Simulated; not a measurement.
HoBi

Input file:

```
crystal:
  lattice:
    - [0.0, 3.1549783835, 3.1549783835]
    - [3.1549783835, 0.0, 3.1549783835]
    - [3.1549783835, 3.1549783835, 0.0]
  atoms:
    - { symbol: Bi, position: [0.5, 0.5, 0.5] }
    - { symbol: Ho, position: [0.0, 0.0, 0.0], spin: 4.0 }
hamiltonian:
  xc: pbesol
  pseudopotentials: { kind: paw, source: dft }
magnetization:
  spin_polarized: true
kpoints:
  mp_grid: { grid: [7, 7, 7] }
scf:
  occupations: { method: fermi_dirac, width: 0.05 }
output:
  forces: true
  stress: true
  eigenvalues: true
  write_density: true
  write_potential: true
  elf: true
  volumetric_format: npy
```

Run with:

```sh
dft run input.yaml --threads 2 --pin off --max-ram 5632MiB --backend cpu --events-out ev --progress --plain --runs-dir out
```

Below, planes, directions and counts refer to the conventional cell (a = 6.31 Å, b = 6.31 Å, c = 6.31 Å, α = 90.00°, β = 90.00°, γ = 90.00°).

Space group Fm-3m; the SCF solution may not be the lowest one; no Hubbard U on the f states and no spin–orbit coupling; the program warned that a lower state may break the symmetry and an open shell was started evenly filled; spin-polarised.

All numbers below come from Kohn-Sham DFT of a periodic cell, PBEsol, built-in PAW earlier set.

Core electrons are frozen (PAW), and the valence fields are smoothed inside the atomic spheres.

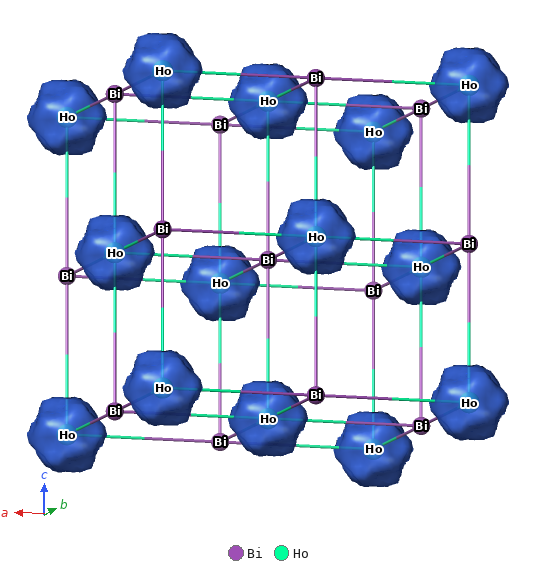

Figure 1. Isosurface of the spin density at +0.3 e/Å³ (blue), seen at an oblique angle. Sticks mark near contacts.

Q: Which atoms carry the moments, and with what signs?

A: The spin density sits on Ho: +3.6 μB (×4) in one cell of 8 atoms: parallel moments, as they must be, since the calculation's own cell holds one magnetic site. The cell of the calculation (2 atoms) carries 3.7 μB of net spin moment.

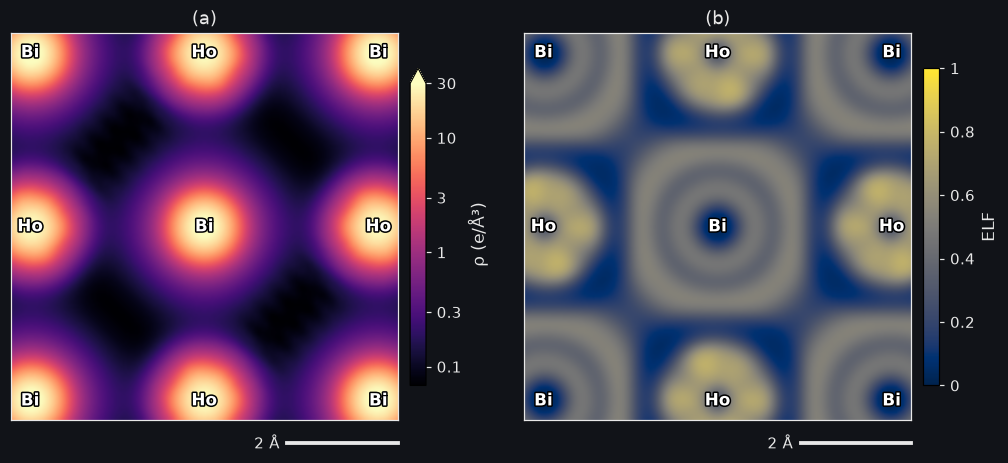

Figure 2. (a) valence pseudo-density; (b) electron localisation function on the (001) plane of the conventional cell.

Q: Describe what can be read from this map.

A: The section cuts through Bi and Ho sites.
Ho–Bi (3.15 Å): ρ at the midpoint is about 0.21 e/Å³; the ELF peaks at about 0.50 in the valence shell of Bi, 1.3 Å from its nucleus, and drops to about 0.15 between the two atoms: no localised pair shows between them.
Between the atoms the lowest density in this plane is 0.07 e/Å³.
The features right at Ho lie inside the PAW spheres, where the map follows smoothed inner orbitals and isn't to be read closely.

Cost: the PBEsol single point behind this (2 atoms in its input) took 24 s on 2 threads of AMD EPYC 9R45 (Zen 5), with a peak memory of 0.82 GiB. The host was shared, and the program was a development build.
